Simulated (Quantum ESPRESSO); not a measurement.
# Aluminum: vibrational entropy S against temperature, fitted and tested on a withheld row

System: Aluminum, 1 Al in the cell, space group Fm-3m. Cell as run: a = 2.813, b = 2.813, c = 2.813 Å, angles 60.0, 60.0, 60.0°, 1 atoms. From the study “Aluminum (Fm-3m): from the cell to the phonon bands”.

Method: DFT LDA, scalar-relativistic, plane waves, PseudoDojo norm-conserving pseudopotentials (Quantum ESPRESSO 7.5). Settings shared by all rows: cutoff 48 Ry, 16×16×16 k-mesh, Marzari-Vanderbilt occupations, smearing width 0.02 Ry, 4×4×4 q-mesh, acoustic sum rule “crystal”, DOS mesh 20×20×20. These are harmonic frequencies at zero temperature: anharmonic shifts and linewidths and thermal expansion are left out.

Harmonic thermodynamic functions per atom, summed over the density of states scaled to three modes an atom; melting is ignored.

The table, with one value held back:

| temperature (K) | vibrational entropy S (J/mol-atom/K) |
| --- | --- |
| 0 | 0.00 |
| 50 | 1.02 |
| 100 | 6.14 |
| 200 | 17.68 |
| 300 | 26.45 |
| 400 | 33.13 |
| 500 | 38.46 |
| 600 | ? |
| 700 | 46.64 |
| 800 | 49.92 |
| 900 | 52.82 |
| 1000 | 55.42 |

**Question.** What vibrational entropy S should the row at temperature = 600 K hold? Fit a suitable law to the other rows.

**Law.** At high temperature the harmonic entropy is S = 3R [ln(T/θ₀) + 1] + b/T², with kθ₀ the geometric mean of ħω, so S − 3R ln T is a straight line in 1/T² (3R = 24.943 J/(mol K), T in K). Only rows from 300 K up are used. In symbols, S − 3R ln T = c0 + c1 (10⁴/T²), with vibrational entropy S in J/mol-atom/K.

**Fit.** Least squares on 7 rows: the means are 0.0388556 for 10⁴/T² and -116.573 for S − 3R ln T; the sums about the means are Sxx = 0.00819644 and Sxy = 0.0859936. So c1 = Sxy/Sxx = 10.4916 and c0 = -116.573 − c1 × 0.0388556 = -116.981.

| temperature (K) | 10⁴/T² | S − 3R ln T | computed | fit | computed − fit |
| --- | --- | --- | --- | --- | --- |
| 300 | 0.11111 | -115.8217 | 26.45 | 26.456 | -0.006 |
| 400 | 0.0625 | -116.3175 | 33.13 | 33.122 | 0.008 |
| 500 | 0.04 | -116.5535 | 38.46 | 38.452 | 0.008 |
| 700 | 0.020408 | -116.7662 | 46.64 | 46.639 | 0.001 |
| 800 | 0.015625 | -116.8169 | 49.92 | 49.920 | 0.000 |
| 900 | 0.012346 | -116.8549 | 52.82 | 52.823 | -0.003 |
| 1000 | 0.01 | -116.8829 | 55.42 | 55.427 | -0.007 |

The intercept is 3R (1 − ln θ₀), so θ₀ = exp(1 − c0/3R) = 296 K, or 206 cm⁻¹.

**Prediction.** At temperature = 600 K, 10⁴/T² = 0.027778, the fit gives S − 3R ln T = -116.6896, so the law predicts 42.872 J/mol-atom/K. The computed value is 42.87 J/mol-atom/K, within one unit of its last digit of the prediction. The row lies between fitted rows, so this is an interpolation.

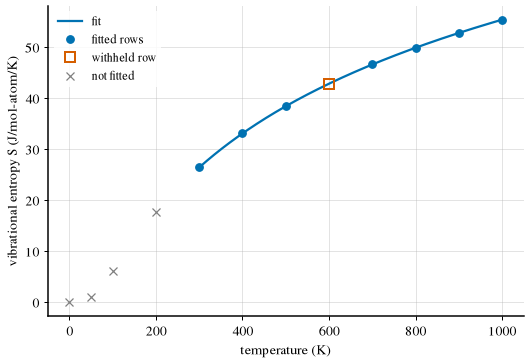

The rows, the fitted law and the withheld row.

Measured cost of this study's runs, whether or not they are used above (LDA, Al, 1 atom, k-mesh 16×16×16, cutoff 48 Ry), on shared hosts:

| program | run | q-mesh | hardware | wall time |
| --- | --- | --- | --- | --- |
| Quantum ESPRESSO's pw.x | SCF | – | 4 MPI ranks of Arm Neoverse V1 | 2.8 s |
| Quantum ESPRESSO's ph.x | phonons by linear response | 4×4×4 | 4 MPI ranks of Arm Neoverse V1 | 5.9 min |
| Quantum ESPRESSO's matdyn.x | phonon density of states | 4×4×4 | 1 thread of Arm Neoverse V1 | 2.3 s |

Each time is that of one step. Some steps read the files of earlier runs, which need not all be listed here.

[Hosts, paths, dates, database ids (printed as entryN), source tags and the programs' standing remarks are cut or masked in the printed files.]
